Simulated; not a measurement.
# C₉H₁₅ClHfO: a spread of methods and bases, part 2 of 2

Gaussian basis; the settings change from run to run. The steps go on from the part before.

**7. wB97/def2-TZVPP**

This run has coordinates scaled by 1.05, a grid of angular degree 47, relativity set to none.

in.yaml reads:

```yaml
crystal:
  periodic: [false, false, false]
  atoms:
    - {symbol: C, position_ang: [1.867141, 1.654998, 0.736598]}
    - {symbol: C, position_ang: [0.384969, 1.727287, 1.325470]}
    - {symbol: C, position_ang: [-0.739431, 1.218477, 0.350709]}
    - {symbol: C, position_ang: [-1.980474, 0.506427, 0.753622]}
    - {symbol: C, position_ang: [-2.813296, 0.277557, -0.454045]}
    - {symbol: C, position_ang: [-2.083155, 0.827906, -1.613546]}
    - {symbol: C, position_ang: [-0.804146, 1.399847, -1.122338]}
    - {symbol: Hf, position_ang: [-0.647874, -1.211944, -0.709526]}
    - {symbol: C, position_ang: [0.955248, -1.015155, -2.405735]}
    - {symbol: Cl, position_ang: [-2.099144, -3.096429, -1.492032]}
    - {symbol: O, position_ang: [0.462860, -1.891537, 0.813207]}
    - {symbol: C, position_ang: [1.117831, -2.150678, 2.087496]}
    - {symbol: H, position_ang: [2.623900, 2.064063, 1.494317]}
    - {symbol: H, position_ang: [2.163356, 0.575367, 0.487181]}
    - {symbol: H, position_ang: [1.969811, 2.276147, -0.221928]}
    - {symbol: H, position_ang: [0.144310, 2.816241, 1.611825]}
    - {symbol: H, position_ang: [0.325111, 1.127768, 2.303190]}
    - {symbol: H, position_ang: [-2.243726, 0.195793, 1.813888]}
    - {symbol: H, position_ang: [-3.809764, -0.262341, -0.486074]}
    - {symbol: H, position_ang: [-2.420857, 0.786233, -2.696050]}
    - {symbol: H, position_ang: [-0.014255, 1.893102, -1.768142]}
    - {symbol: H, position_ang: [0.506086, -0.678731, -3.409555]}
    - {symbol: H, position_ang: [1.821118, -0.301176, -2.157988]}
    - {symbol: H, position_ang: [1.409556, -2.062914, -2.564613]}
    - {symbol: H, position_ang: [2.250552, -1.970452, 2.001243]}
    - {symbol: H, position_ang: [0.704631, -1.464215, 2.914123]}
    - {symbol: H, position_ang: [0.949653, -3.241610, 2.408684]}
basis:
  gaussian: {orbitals: def2-TZVPP, final_grid: {core_spheres: 20, valence_spheres: 16, degree: 47}}
hamiltonian: {xc: {name: wB97}, pseudopotentials: {relativity: none}}
```

Command:

```console
> dft run in.yaml --threads 11 --pin off --events-out ev --progress --plain --max-ram 120832MiB --backend cuda --devices 0, --max-vram 75GiB
```

Standard output (excerpt; [...] marks lines left out):

```text
Functional definition: wB97
  name "wB97"
  cite "Chai & Head-Gordon, J. Chem. Phys. 128, 084106 (2008) doi:10.1063/1.2834918"
  cite "Becke, J. Chem. Phys. 107, 8554 (1997) doi:10.1063/1.475007"
[...]
  # The coefficients of nought are those of the uniform gas.
[...]
      + integral(e_c_pw_opposite_spin*poly(b97_u_opposite, 1, cos1, cos2, cos3, cos4))
3308 factors; their error is unknown
1025 factors; integrals over basis functions are off by at most 1.9e-5 eV
[...]
mean field -25460.46253490 eV, -935.6547404363 hartree, gradient 4.6e-5 eV, S^2 0.000000; 0 other end points of the search recorded, 0 dependent functions left out
reference -25460.46251779 eV, -935.6547398074 hartree; 53, 53 occupied and 565, 565 virtual orbitals, 3308 factors
Total energy: -25460.46251779 eV, -935.6547398074 hartree
```

Run time: 2.8 s. Hardware: 1 × H100 with 11 threads of AMD EPYC 7R13, shared host; peak host memory 1.3 GiB.

**8. r2SCAN50/def2-TZVP**

Set apart from the defaults: atoms shaken by 0.03 Å, D3(BJ) dispersion, the search for lower states set to light.

in.yaml reads:

```yaml
crystal:
  periodic: [false, false, false]
  atoms:
    - {symbol: C, position_ang: [1.791900, 1.540907, 0.777464]}
    - {symbol: C, position_ang: [0.353436, 1.647291, 1.261008]}
    - {symbol: C, position_ang: [-0.706995, 1.159253, 0.394494]}
    - {symbol: C, position_ang: [-1.912155, 0.469644, 0.706211]}
    - {symbol: C, position_ang: [-2.664329, 0.293802, -0.408215]}
    - {symbol: C, position_ang: [-1.964744, 0.794702, -1.511344]}
    - {symbol: C, position_ang: [-0.779954, 1.332723, -1.026192]}
    - {symbol: Hf, position_ang: [-0.570593, -1.144480, -0.689815]}
    - {symbol: C, position_ang: [0.948412, -0.964413, -2.285736]}
    - {symbol: Cl, position_ang: [-1.980844, -2.941566, -1.416448]}
    - {symbol: O, position_ang: [0.462683, -1.795578, 0.761993]}
    - {symbol: C, position_ang: [1.063075, -2.014200, 1.973381]}
    - {symbol: H, position_ang: [2.463248, 1.972028, 1.414267]}
    - {symbol: H, position_ang: [2.092080, 0.497493, 0.470847]}
    - {symbol: H, position_ang: [1.885836, 2.174113, -0.214131]}
    - {symbol: H, position_ang: [0.129974, 2.711561, 1.598922]}
    - {symbol: H, position_ang: [0.363216, 1.132004, 2.193354]}
    - {symbol: H, position_ang: [-2.114159, 0.172193, 1.770454]}
    - {symbol: H, position_ang: [-3.582214, -0.227290, -0.396242]}
    - {symbol: H, position_ang: [-2.307544, 0.720471, -2.560022]}
    - {symbol: H, position_ang: [0.002290, 1.811908, -1.654419]}
    - {symbol: H, position_ang: [0.525545, -0.635020, -3.180418]}
    - {symbol: H, position_ang: [1.735728, -0.330453, -2.052245]}
    - {symbol: H, position_ang: [1.389266, -1.979763, -2.489085]}
    - {symbol: H, position_ang: [2.125401, -1.842844, 1.868545]}
    - {symbol: H, position_ang: [0.665277, -1.357642, 2.801761]}
    - {symbol: H, position_ang: [0.923361, -3.063347, 2.300883]}
basis:
  gaussian: {orbitals: def2-TZVP}
hamiltonian: {xc: {name: r2SCAN50}, dispersion: d3bj}
scf: {lower_state_search: light}
output: {forces: true}
```

The command is unchanged.

Standard output (excerpt; [...] marks lines left out):

```text
Warning: the engine holds no damping parameters fitted to this dispersion correction and functional, so the run takes those fitted to r2scan50 beside the three-body term, which d3bj leaves out (hamiltonian.dispersion, under Limitations)
Functional definition: r2SCAN50
  name "r2SCAN50"
  cite "Bursch, Neugebauer, Ehlert & Grimme, J. Chem. Phys. 156, 134105 (2022) doi:10.1063/5.0086040"
  cite "Furness, Kaplan, Ning, Perdew & Sun, J. Phys. Chem. Lett. 11, 8208 (2020) doi:10.1021/acs.jpclett.0c02405"
  cite "Furness, Kaplan, Ning, Perdew & Sun, J. Phys. Chem. Lett. 11, 9248 (2020) doi:10.1021/acs.jpclett.0c03077"
  parent r2scan
[...]
3568 factors; their error is unknown
[...]
mean field -25451.81196968 eV, -935.3368380279 hartree, gradient 3.7e-5 eV, S^2 0.000000; 0 other end points of the search recorded, 0 dependent functions left out
[...]
reference -25451.81198046 eV, -935.3368384240 hartree; 53, 53 occupied and 424, 424 virtual orbitals, 3568 factors
[...]
Atom 16 at     0.363216     1.132004     2.193354 Å, force    -0.495909    -0.608471     0.677424 eV/Å
Atom 17 at    -2.114159     0.172193     1.770454 Å, force    -0.121430     0.264606    -1.623603 eV/Å
Atom 18 at    -3.582214    -0.227290    -0.396242 Å, force    -0.619587    -0.257882    -0.305985 eV/Å
Atom 19 at    -2.307544     0.720471    -2.560022 Å, force     0.472966     0.226435     1.079556 eV/Å
Atom 20 at     0.002290     1.811908    -1.654419 Å, force    -0.947106    -0.551312     0.784640 eV/Å
Atom 21 at     0.525545    -0.635020    -3.180418 Å, force    -0.696041     0.534260    -1.498648 eV/Å
Atom 22 at     1.735728    -0.330453    -2.052245 Å, force     1.474915     1.172129     0.465090 eV/Å
Atom 23 at     1.389266    -1.979763    -2.489085 Å, force    -0.478286     0.959139     0.281810 eV/Å
Atom 24 at     2.125401    -1.842844     1.868545 Å, force     0.176976     0.069980     0.214862 eV/Å
Atom 25 at     0.665277    -1.357642     2.801761 Å, force     0.372641    -0.613207    -1.087916 eV/Å
Atom 26 at     0.923361    -3.063347     2.300883 Å, force     0.032908     0.665228    -0.253450 eV/Å
Dipole moment:     0.227762     0.600872     0.525599 e Å
```

It took 2.6 s on 1 × H100 with 11 threads of AMD EPYC 7R13, shared host; peak host memory 1.4 GiB.

Largest force 5.377 eV/Å, dipole 3.99 D.

**9. rPW86-PBE/def2-SVPD**

This run has D3(BJ) dispersion, high accuracy.

in.yaml reads:

```yaml
crystal:
  periodic: [false, false, false]
  atoms:
    - {symbol: C, position_ang: [1.778229, 1.576188, 0.701522]}
    - {symbol: C, position_ang: [0.366637, 1.645035, 1.262353]}
    - {symbol: C, position_ang: [-0.704220, 1.160454, 0.334009]}
    - {symbol: C, position_ang: [-1.886166, 0.482311, 0.717735]}
    - {symbol: C, position_ang: [-2.679329, 0.264340, -0.432424]}
    - {symbol: C, position_ang: [-1.983957, 0.788482, -1.536711]}
    - {symbol: C, position_ang: [-0.765853, 1.333188, -1.068894]}
    - {symbol: Hf, position_ang: [-0.617023, -1.154232, -0.675739]}
    - {symbol: C, position_ang: [0.909760, -0.966815, -2.291176]}
    - {symbol: Cl, position_ang: [-1.999185, -2.948980, -1.420983]}
    - {symbol: O, position_ang: [0.440819, -1.801464, 0.774483]}
    - {symbol: C, position_ang: [1.064601, -2.048264, 1.988092]}
    - {symbol: H, position_ang: [2.498952, 1.965774, 1.423159]}
    - {symbol: H, position_ang: [2.060339, 0.547969, 0.463982]}
    - {symbol: H, position_ang: [1.876010, 2.167759, -0.211360]}
    - {symbol: H, position_ang: [0.137438, 2.682134, 1.535071]}
    - {symbol: H, position_ang: [0.309630, 1.074065, 2.193514]}
    - {symbol: H, position_ang: [-2.136882, 0.186470, 1.727512]}
    - {symbol: H, position_ang: [-3.628347, -0.249849, -0.462927]}
    - {symbol: H, position_ang: [-2.305578, 0.748793, -2.567667]}
    - {symbol: H, position_ang: [-0.013576, 1.802954, -1.683945]}
    - {symbol: H, position_ang: [0.481987, -0.646410, -3.247195]}
    - {symbol: H, position_ang: [1.734398, -0.286834, -2.055226]}
    - {symbol: H, position_ang: [1.342434, -1.964680, -2.442488]}
    - {symbol: H, position_ang: [2.143383, -1.876621, 1.905946]}
    - {symbol: H, position_ang: [0.671077, -1.394491, 2.775355]}
    - {symbol: H, position_ang: [0.904431, -3.087248, 2.293984]}
basis:
  gaussian: {orbitals: def2-SVPD}
hamiltonian: {xc: {name: rPW86-PBE}, dispersion: d3bj}
accuracy: high
```

The command is unchanged.

Standard output:

```text
Functional definition: rPW86-PBE
  name "rPW86-PBE"
  cite "Murray, Lee & Langreth, J. Chem. Theory Comput. 5, 2754 (2009) doi:10.1021/ct900365q"
  cite "Perdew, Burke & Ernzerhof, Phys. Rev. Lett. 77, 3865 (1996) doi:10.1103/PhysRevLett.77.3865"
  parent pbe
  exchange = rpw86_x
  correlation = pbe_c
7735 factors; integrals over basis functions are off by at most 2.1e-8 eV
mean field evaluation 1: about -25451.6626 eV, gradient 1.2e2 eV
mean field evaluation 2: about -25275.9677 eV, gradient 2.9e2 eV
mean field evaluation 4: about -25484.1569 eV, gradient 3.4e1 eV
mean field evaluation 8: about -25486.4560 eV, gradient 7.2e-1 eV
mean field evaluation 16: about -25486.4555 eV, gradient 3.2e-3 eV
mean field -25486.45550520 eV, -936.6099644762 hartree, gradient 3.4e-8 eV, S^2 0.000000; 0 other end points of the search recorded, 0 dependent functions left out
reference -25486.45552968 eV, -936.6099653757 hartree; 53, 53 occupied and 332, 332 virtual orbitals, 7735 factors
Total energy: -25487.34322750 eV, -936.6425876689 hartree
```

Wall time 7.5 s (1 × H100 with 11 threads of AMD EPYC 7R13, shared host); peak host memory 2.2 GiB.

**10. PBE/def2-TZVPP**

Edit in.yaml of step 9 so:

```diff
@@ -31,4 +31,3 @@
 basis:
-  gaussian: {orbitals: def2-SVPD}
-hamiltonian: {xc: {name: rPW86-PBE}, dispersion: d3bj}
-accuracy: high
+  gaussian: {orbitals: def2-TZVPP}
+hamiltonian: {xc: {name: PBE}}
```

The command is unchanged.

Standard output:

```text
Functional definition: PBE
  name "PBE"
  cite "Perdew, Burke & Ernzerhof, Phys. Rev. Lett. 77, 3865 (1996) doi:10.1103/PhysRevLett.77.3865"
  parent pbe
  parameter kappa = 0.804
  parameter beta = 0.06672455060314922
  exchange = pbe_x(kappa = kappa, mu = beta*pi^2/3)
  correlation = pbe_c(beta = beta)
3308 factors; their error is unknown
mean field evaluation 1: about -25404.1390 eV, gradient 1.3e2 eV
mean field evaluation 2: about -25222.9405 eV, gradient 3.0e2 eV
mean field evaluation 4: about -25440.9774 eV, gradient 4.1e1 eV
mean field evaluation 8: about -25444.3219 eV, gradient 7.9e-1 eV
mean field evaluation 16: about -25444.2392 eV, gradient 1.6e-2 eV
mean field -25444.23924347 eV, -935.0585454726 hartree, gradient 5.0e-5 eV, S^2 0.000000; 0 other end points of the search recorded, 0 dependent functions left out
reference -25444.23930984 eV, -935.0585479119 hartree; 53, 53 occupied and 565, 565 virtual orbitals, 3308 factors
Total energy: -25444.23930984 eV, -935.0585479119 hartree
```

Wall time 2.6 s (1 × H100 with 11 threads of AMD EPYC 7R13, shared host); peak host memory 1.2 GiB.

**11. All runs side by side**

| level | charge | multiplicity | geometry | functions | energy (eV) | time |
| --- | --- | --- | --- | --- | --- | --- |
| BHLYP/def2-TZVPP | -1 | 2 | shaken | 618 | -25447.332 | 7.5 s |
| B2PLYP/x2c-TZVPPall | 0 | 1 | shaken | 659 | -434484.502 | 13 s |
| r2SCAN50/def2-TZVPD | 0 | 1 | relaxed | 597 | -25452.624 | 3.4 s |
| PBE0-DH/def2-TZVPD | 1 | 2 | shaken | 597 | -25434.997 | 39 s |
| PBE-QIDH/def2-mTZVP | 0 | 1 | shaken | 298 | -25402.462 | 3.7 s |
| wB97/def2-TZVPP | 0 | 1 | scaled | 618 | -25460.463 | 2.8 s |
| r2SCAN50/def2-TZVP | 0 | 1 | shaken | 477 | -25452.182 | 2.6 s |
| rPW86-PBE/def2-SVPD | 0 | 1 | relaxed | 385 | -25487.343 | 7.5 s |
| PBE/def2-TZVPP | 0 | 1 | relaxed | 618 | -25444.239 | 2.6 s |

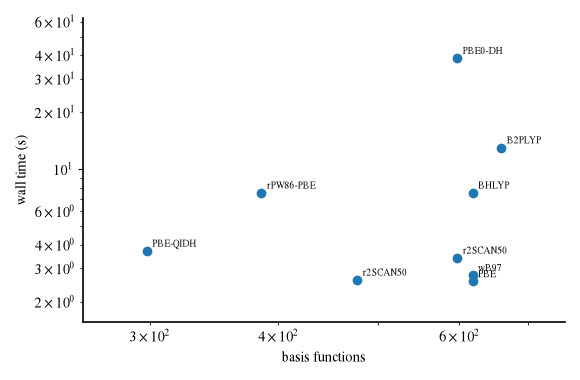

Wall time against the number of basis functions (shared host).

**12. What came out**

What follows sums up all 2 parts.

```
                                         quantity                     value
                                             runs                         9
                                         quickest     PBE/def2-TZVPP, 2.6 s
                                          slowest  PBE0-DH/def2-TZVPD, 39 s
spread of total energies, same state and geometry                   43.1 eV
```

In words: PBE0-DH/def2-TZVPD took 15 times as long as PBE/def2-TZVPP. The jobs differ in tasks and options as well as level. The totals spread over 43 eV; they can't be compared across methods or bases. At the PBE0-D4/def2-TZVP geometry and in the same state, runs without warnings or point charges leave forces up to 0.36 eV/Å (r2SCAN50/def2-TZVPD), against 105.2 eV/Å where the atoms were moved.
